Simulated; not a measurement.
# From LDA to G0W0: LiMgN (Pnma), part 2 of 2

Wanted: the gap of LiMgN (Pnma) with a many-body correction, and the time that it takes.

LDA, then G0W0 on it, plane waves, PAW. Known limits of the many-body steps: finite bands, screening cutoff and k mesh; no spin-orbit coupling in G0W0.

So far. Step 2 (Bands along the symmetry lines): Over mesh and path the gap is 2.347 eV, direct, at k = Γ.

In doubt: masses and optical values from hybrid runs of this build are listed as unsure (in some of the runs), which bears on the screening that GW takes from such a start.

## (3) The quasiparticle correction

G0W0 replaces the xc potential by a self-energy built once from the orbitals of the start. Levels are corrected in the window of bands that the input names, at points of the mesh.

This step: G0W0 on LDA, plane waves, PAW.

Input file input.yaml:

```yaml
crystal:
  lattice:
    - [7.1586, 0.0, 0.0]
    - [0.0, 3.50691, 0.0]
    - [0.0, 0.0, 5.01424]
  atoms:
    - { symbol: Li, position: [0.0948, 0.25, 0.5281] }
    - { symbol: Li, position: [0.4052, 0.75, 0.0281] }
    - { symbol: Li, position: [0.5948, 0.25, 0.9719] }
    - { symbol: Li, position: [0.9052, 0.75, 0.4719] }
    - { symbol: Mg, position: [0.1442, 0.25, 0.0203] }
    - { symbol: Mg, position: [0.3558, 0.75, 0.5203] }
    - { symbol: Mg, position: [0.6442, 0.25, 0.4797] }
    - { symbol: Mg, position: [0.8558, 0.75, 0.9797] }
    - { symbol: "N", position: [0.3792, 0.25, 0.269] }
    - { symbol: "N", position: [0.1208, 0.75, 0.769] }
    - { symbol: "N", position: [0.8792, 0.25, 0.231] }
    - { symbol: "N", position: [0.6208, 0.75, 0.731] }
kpoints:
  mp_grid: { grid: [2, 4, 4] }
hamiltonian:
  xc: lda
scf:
  occupations: { method: fixed }
gw:
  n_empty_bands: 690
  ecut_chi: 180.0
  qp_bands: [v4, c4]
  qp_kpoints: band_edges
  screening: { model: contour_deformation }
```

Command:

```sh
dft run input.yaml --threads 3 --pin off --max-ram 92160MiB --backend cuda --events-out ev --progress --plain --runs-dir out --devices 1 --max-vram 13GiB
```

Numbers of over 12 decimals in the logs are rounded to 6 here.

The program printed:

```text
GPUs: using 1 of 1 available (devices: 1).
[...]
GPU FFT provider: cuFFT
GPU libraries: cuBLAS 13.8.2, cuFFT 12.4.0, cuSOLVER 12.3.4
Crystal: 12 atoms, lattice volume = 125.880 Å³
Basis set: ecut = 420 eV, 2469 PW (Γ)
Bands: 48, of which v1, the nominal top of the filled ones, is band 36 counted from 1 (35 counted from 0)
Symmetry: 8 space group operations
[...]
k-points: 18 of 32
[...]
GPU buffer pool allocated for 41472 grid points (all kernels)
[...]
SCF iter   1: F=—  HF=-9917.791338 eV  |F-HF|=—  |Δ(HF+E_count)|=         —  Δρ=1.08e-2  dr2=1.25e-1  ethr=1.77e-3  ⟨swp⟩=4.7  Hψ=2914  notcnv=0  defer=162
[...]
SCF iter   7: F=-9917.724787 eV  HF=-9917.724787 eV  |F-HF|=2.29e-10  |Δ(HF+E_count)|=   2.40e-8  Δρ=1.58e-6  dr2=3.33e-9  ethr=1.39e-10  ⟨swp⟩=11.1  Hψ=3691  notcnv=0
SCF 1 converged in 7 iterations: F = -9917.724787 eV  dr2 = 3.33e-9
[...]
NSCF: frozen V_eff on 18 k-points
the band table was solved once the SCF had ended and its energy, with any forces and stress, was formed, with the checks that follow a solve (3127 applications of the Hamiltonian). They found nothing against the state; the energy, forces and stress were not computed again (output.eigenvalues in the input reference)
[...]
G₀W₀ screening: q 1/18
[... further progress lines ...]
SCF converged after 7 iterations
Free energy (F): -9917.724787 eV
[...]
Internal energy: -9917.724787 eV  (E = F + TS)
E sigma→0 (E₀):  -9917.724787 eV
Fermi energy:    5.729095 eV
[...]
--- Band table (eV; the first three rows and the last of 18) ---
  k-point 0: bands = [... 32 lower, 5.3813, 5.6470, 5.6475, 5.7291, 8.0697, 8.0962, 11.1716, 11.3609, ... 8 higher]
  k-point 1: bands = [... 32 lower, 5.2078, 5.3637, 5.4035, 5.4928, 8.6522, 8.9595, 11.3440, 11.7789, ... 8 higher]
  k-point 2: bands = [... 32 lower, 5.2998, 5.2998, 5.3741, 5.3741, 9.5812, 9.5812, 11.7009, 11.7009, ... 8 higher]
  k-point 17: bands = [... 32 lower, 4.8504, 4.8504, 4.8504, 4.8504, 11.0319, 11.0319, 11.0319, 11.0319, ... 8 higher]
--- G₀W₀: contour deformation, 7 samples at zero and on the imaginary axis and 1 off it, 32 q-points, 690 empty bands' worth ---
  eigenvalues of the whole cell's RPA ε∞ on this k-mesh (on a slab, of 1 + 4πα/V) = 4.8320, 5.0369, 5.3636; static W/v taken at q = 0 is 0.195036
  bands read: the sum over 726 bands ends inside a degenerate multiplet in 3 slots, whose members it reads at an even weight; the widest, k=15: bands 725 to 728 (counted from 1) at 2/4 each
  gw.qp_kpoints: band_edges: 14 of 18 stored k-points solved, in 1 pass; an edge of the gap read off the rows below is read off those points alone
    valence top: of the k-points left out ik 5 came nearest to being solved in a further pass, in band 35 (counted from 1, as in the quasiparticle table): it holds the edge there only if its correction is more favourable than any solved in that band by at least 0.541 eV; those differ by 0.079 eV
    conduction bottom: of the k-points left out ik 12 came nearest to being solved in a further pass, in band 37 (counted from 1, as in the quasiparticle table): it holds the edge there only if its correction is more favourable than any solved in that band by at least 1.537 eV; those differ by 0.212 eV
    ik  band        ε_KS         Σx   Σc(E_QP)       V_xc       Z   E_QP_lin       E_QP  E_QP is
     0    33      5.3813   -20.1892     2.9954   -16.4609  0.7322     4.6377     4.6484  root
     0    34      5.6470   -20.1993     2.7921   -16.7185  0.7342     4.9495     4.9583  root
     0    35      5.6475   -20.1224     2.7771   -16.6557  0.7348     4.9492     4.9580  root
     0    36      5.7291   -20.3281     2.8730   -16.7488  0.7346     5.0135     5.0228  root
     0    37      8.0697    -5.0210    -3.7291    -9.2497  0.8007     8.5726     8.5694  root
     0    38      8.0962    -8.5142    -3.5923   -12.6176  0.7850     8.6105     8.6073  root
     0    39     11.1716    -8.1550    -4.5654   -13.4492  0.7459    11.9128    11.9003  root
     0    40     11.3609    -6.6450    -4.5515   -11.8551  0.7554    12.0295    12.0194  root
     1    33      5.2078   -20.0359     3.0432   -16.2559  0.7308     4.4599     4.4711  root
     1    34      5.3637   -20.1908     3.0060   -16.4515  0.7320     4.6196     4.6305  root
     1    35      5.4035   -19.9710     2.8569   -16.4051  0.7330     4.6847     4.6945  root
     1    36      5.4928   -20.1027     2.9308   -16.4485  0.7334     4.7592     4.7695  root
     1    37      8.6522    -5.5540    -3.8243    -9.9127  0.7935     9.1906     9.1866  root
     1    38      8.9595    -9.3367    -3.6428   -13.5526  0.7735     9.5370     9.5325  root
     1    39     11.3440    -7.8287    -4.6334   -13.2061  0.7510    12.1007    12.0880  root
     1    40     11.7789    -6.8166    -4.7187   -12.2124  0.7490    12.4667    12.4560  root
     2    33      5.2998   -20.1451     3.0273   -16.3830  0.7313     4.5541     4.5651  root
     2    34      5.2998   -20.1451     3.0273   -16.3830  0.7313     4.5541     4.5651  root
     2    35      5.3741   -19.8852     2.8724   -16.2954  0.7328     4.6467     4.6568  root
     2    36      5.3741   -19.8852     2.8724   -16.2954  0.7328     4.6467     4.6568  root
     2    37      9.5812    -7.7502    -3.9529   -12.3199  0.7731    10.2042    10.1980  root
     2    38      9.5812    -7.7502    -3.9529   -12.3199  0.7731    10.2042    10.1980  root
     2    39     11.7009    -7.3097    -4.6560   -12.7459  0.7724    12.4932    12.4812  root
     2    40     11.7009    -7.3097    -4.6560   -12.7459  0.7724    12.4932    12.4812  root
     3    33      4.5832   -19.4107     3.1253   -15.4988  0.7276     3.7823     3.7967  root
     3    34      4.8908   -19.0479     2.9190   -15.3599  0.7305     4.1091     4.1219  root
     3    35      5.2017   -19.7415     2.9280   -16.0854  0.7319     4.4629     4.4737  root
     3    36      5.6048   -20.2564     2.8275   -16.7365  0.7335     4.9034     4.9124  root
     3    37      9.4915    -6.6228    -3.9253   -11.1405  0.7808    10.0893    10.0839  root
     3    38      9.5176    -9.0412    -3.8568   -13.5208  0.7714    10.1461    10.1403  root
     3    39      9.5229    -5.8372    -3.9736   -10.3776  0.7865    10.0948    10.0898  root
     3    40      9.6577    -6.0375    -3.9733   -10.5691  0.7840    10.2209    10.2160  root
     4    33      4.8105   -19.7360     3.0790   -15.9018  0.7287     4.0427     4.0553  root
     4    34      4.9104   -19.0971     2.9187   -15.4265  0.7305     4.1463     4.1585  root
     4    35      5.4469   -20.0723     2.8940   -16.4662  0.7332     4.7249     4.7348  root
     4    36      5.4774   -20.1049     2.8596   -16.5384  0.7329     4.7610     4.7706  root
     4    37      9.8752    -8.3820    -4.0634   -13.1118  0.7726    10.5486    10.5415  root
     4    38      9.9576    -6.0233    -4.1230   -10.7501  0.7808    10.5675    10.5614  root
     4    39     10.0032    -6.7044    -4.1046   -11.4256  0.7756    10.6262    10.6198  root
     4    40     10.2121    -5.8350    -4.1710   -10.5948  0.7800    10.8066    10.8008  root
[...]
14    37     11.0224    -7.5876    -4.4734   -12.7643  0.7547    11.7365    11.7256  root
    14    38     11.0224    -7.5876    -4.4734   -12.7643  0.7547    11.7365    11.7256  root
    14    39     11.5093    -7.2965    -4.6266   -12.5943  0.7474    12.1919    12.1805  root
    14    40     11.5093    -7.2965    -4.6266   -12.5943  0.7474    12.1919    12.1805  root
    15    33      4.5559   -18.9091     3.0032   -15.1368  0.7281     3.7732     3.7869  root
    15    34      4.5559   -18.9091     3.0032   -15.1368  0.7281     3.7732     3.7869  root
    15    35      4.5559   -18.9091     3.0032   -15.1368  0.7281     3.7732     3.7869  root
    15    36      4.5559   -18.9091     3.0032   -15.1368  0.7281     3.7732     3.7869  root
    15    37      9.4946    -6.0841    -3.9445   -10.5963  0.7851    10.0672    10.0623  root
    15    38      9.4946    -6.0841    -3.9445   -10.5963  0.7851    10.0672    10.0623  root
    15    39      9.4946    -6.0841    -3.9445   -10.5963  0.7851    10.0672    10.0623  root
    15    40      9.4946    -6.0841    -3.9445   -10.5963  0.7851    10.0672    10.0623  root
```

The job ended after 75 s (1 × NVIDIA H100 80GB HBM3 (shared by 6 runs) with 3 threads of AMD EPYC 7R13 (Zen 3), shared host; peak memory 2.9 GiB; 2.4 min of CPU time).

This step gave:

```yaml
bands_summed: 726
rpa_eps_infinity_on_this_mesh_eigenvalues: 4.832, 5.037, 5.364
plane_waves_in_the_screening_matrix: 699
q_points_in_the_mesh: 32
g0w0_gap_over_the_corrected_points: 3.547 eV
k_of_the_valence_top: 0, 0, 0
k_of_the_conduction_bottom: 0, 0, 0
starting_gap_on_the_mesh: 2.341 eV
z_at_the_valence_top: 0.7346
z_at_the_conduction_bottom: 0.8007
least_direct_g0w0_gap_over_the_corrected_points: 3.547 eV
```

Over 14 of 18 irreducible mesh points the G0W0 gap is 3.547 eV, direct, at k = Γ. The LDA gap of this run on the mesh is 2.341 eV. The two states that bound the G0W0 gap lie that far apart at the start, so the correction of the gap is 3.547 − 2.341 = +1.206 eV. The start of this run differs from the step before in mesh (4×6×6 and 2×4×4).

Labels follow the order of the start: v1 is the top filled band, c1 the lowest empty one; levels that stay degenerate share a row, the window can cut a multiplet, doubted levels are not marked in this list, bands outside the window were not corrected, and the list may be a part of the corrected levels. The levels before and after the correction (eV, zero at the valence-band top of each column):

```
           conduction bottom  valence top
Kohn-Sham               2.34         0.00
     G0W0               3.55         0.00
```

```
             level  occupation  energy (eV)
Kohn-Sham     Γ v4           2       -0.348
Kohn-Sham  Γ v3-v2           2       -0.082
Kohn-Sham     Γ v1           2        0.000
Kohn-Sham     Γ c1           0        2.341
Kohn-Sham     Γ c2           0        2.367
Kohn-Sham     Γ c3           0        5.442
Kohn-Sham     Γ c4           0        5.632
     G0W0     Γ v4           2       -0.374
     G0W0  Γ v3-v2           2       -0.064
     G0W0     Γ v1           2        0.000
     G0W0     Γ c1           0        3.547
     G0W0     Γ c2           0        3.584
     G0W0     Γ c3           0        6.877
     G0W0     Γ c4           0        6.997
```

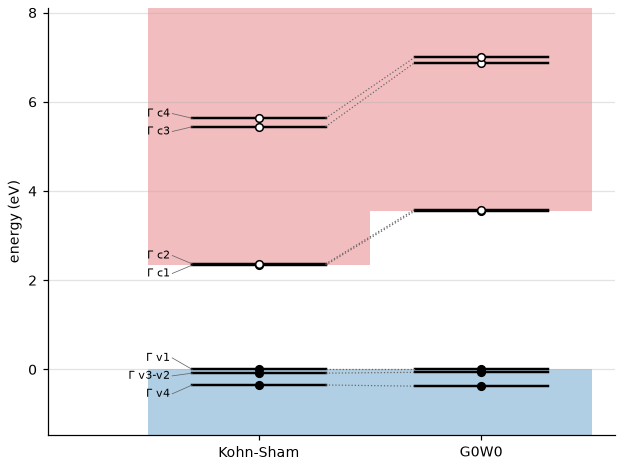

Levels before and after the correction. Shaded: valence and conduction bands. Filled marks are occupied levels, open marks empty ones.

The parts of the quasiparticle energy for the two states that bound the G0W0 gap, in eV on the run's own scale (QP = start + Σx + Σc − Vxc, with Σc at the quasiparticle energy):

```
             edge  k  band  start       Σx      Σc      Vxc      Z     QP
      valence top  Γ    36  5.729  −20.328   2.873  −16.749  0.735  5.023
conduction bottom  Γ    37  8.070   −5.021  −3.729   −9.250  0.801  8.569
```

## (4) Side by side

Each gap is the least one over the points named; times are wall times on shared hosts, not benchmarks. A G0W0 time includes the run's own self-consistent start. Rows marked * are further runs, not shown as steps, whose inputs differ from the G0W0 step on the same start in the columns given; solver thresholds can differ too.

```
    level   mesh       files, cutoff    bands summed, screening                            points  gap (eV)  valence top  conduction bottom  least direct gap (eV)   time
      LDA  4×6×6  soft_2 PAW, 420 eV                          -                     mesh and path     2.347            Γ                  Γ                  2.347  7.9 s
G0W0@LDA*  2×4×4  soft_2 PAW, 420 eV                 149, 54 eV  14 of 18 irreducible mesh points     3.070            Γ                  Γ                  3.070   18 s
G0W0@LDA*  2×4×4  soft_2 PAW, 420 eV                356, 108 eV  14 of 18 irreducible mesh points     3.346            Γ                  Γ                  3.346   21 s
 G0W0@LDA  2×4×4  soft_2 PAW, 420 eV                726, 180 eV  14 of 18 irreducible mesh points     3.547            Γ                  Γ                  3.547   75 s
G0W0@LDA*  2×4×2  soft_2 PAW, 420 eV                356, 108 eV  11 of 12 irreducible mesh points     3.302            Γ                  Γ                  3.302   14 s
G0W0@LDA*  2×4×4  soft_2 PAW, 420 eV  726, 180 eV, plasmon pole  14 of 18 irreducible mesh points     3.465            Γ                  Γ                  3.465   90 s
```

## (5) Summary of results

* LDA gap over mesh and path: 2.347 eV, direct, at k = Γ
* G0W0@LDA gap over 14 of 18 irreducible mesh points: 3.547 eV, direct, at k = Γ
* GW settings: 2×4×4 mesh, 690 empty bands, screening to 180 eV
* known limits: finite bands, screening cutoff and k mesh; no spin-orbit coupling in G0W0

What this shows: Over 14 of 18 irreducible mesh points the G0W0 gap is 3.547 eV, direct, at k = Γ. The LDA gap of this run on the mesh is 2.341 eV. The two states that bound the G0W0 gap lie that far apart at the start, so the correction of the gap is 3.547 − 2.341 = +1.206 eV. The valence state moves by 5.023 − 5.729 = −0.706 eV and the conduction state by 8.569 − 8.070 = +0.499 eV, on the run's own scale; with 149 bands the edge states move by −0.052 and +0.677 eV, so the split between the edges depends on the bands and cutoff. Both edges that LDA shows over mesh and path lie at k points where levels were corrected. Levels at other points were not corrected, so a lower G0W0 gap elsewhere in the zone is not ruled out. From 149 bands and 54 eV to 726 bands and 180 eV the gap moves by 3.547 − 3.070 = +0.477 eV (rung by rung 3.070, 3.346, 3.547 eV); bands and screening cutoff rise together, so their parts are not told apart. A line in one over the bands through the two highest rungs gives 3.547 + (3.547 − 3.346) × 356 / (726 − 356) = 3.740 eV, and through the pair below 3.346 + (3.346 − 3.070) × 149 / (356 − 149) = 3.545 eV. Carried level by level, other states would bound the gap (3.714 eV), so the limit is not known. With the 2×4×2 mesh in place of the 2×4×4 mesh and all else as in the G0W0@LDA row with 356 bands, the gap differs by 3.302 − 3.346 = −0.044 eV, and that of the start by 2.341 − 2.341 = +0.000 eV. With the plasmon pole model in place of the contour deformation model and all else as in the G0W0@LDA row with 726 bands, the gap differs by 3.465 − 3.547 = −0.082 eV. G0W0 on other starts in this series, not shown as steps and not all at these settings: 4.081 eV on HSE06 (2×4×4, soft_2 PAW, 726 bands, 180 eV) and 4.312 eV on PBE0 (2×4×4, soft_2 PAW, 726 bands, 180 eV). The G0W0 runs are scalar-relativistic. G0W0@LDA runs of this series with other atomic data on the same mesh, not shown as steps, give 3.640 eV (hard PAW, 870 eV, 1059 bands, screening to 234 eV); where bands and cutoffs differ too, the part of the files is not isolated.

[Paths, hosts, dates, memory and timing lines, banners, echoed tables and standing remarks are left out of the program output.]

[Logs are printed without paths, hosts, clocks, repeated set-up lines and the standing remarks that a program may print on its own settings, such as how far it seeks lower states.]

[Runs of the session that timed out or met a known fault of the program may be left out.]

[Cells called generated may have been cut or substituted from an entry of the Crystallography Open Database or the Materials Project.]

[Hosts, paths, dates, database ids (printed as entryN), source tags and the programs' standing remarks are cut or masked in the printed files.]

[Where an RPA ε∞ is given, it is that of the G0W0 mesh and is not shown converged in it. Names of k-points follow the symmetry that the program found, which can be lower than the space group named. Band edges on a path are those of the sampled points; other points can move an edge, and change direct to indirect where valleys lie close.]

[Hybrid gaps are those of their k-mesh and are not shown converged in it.]
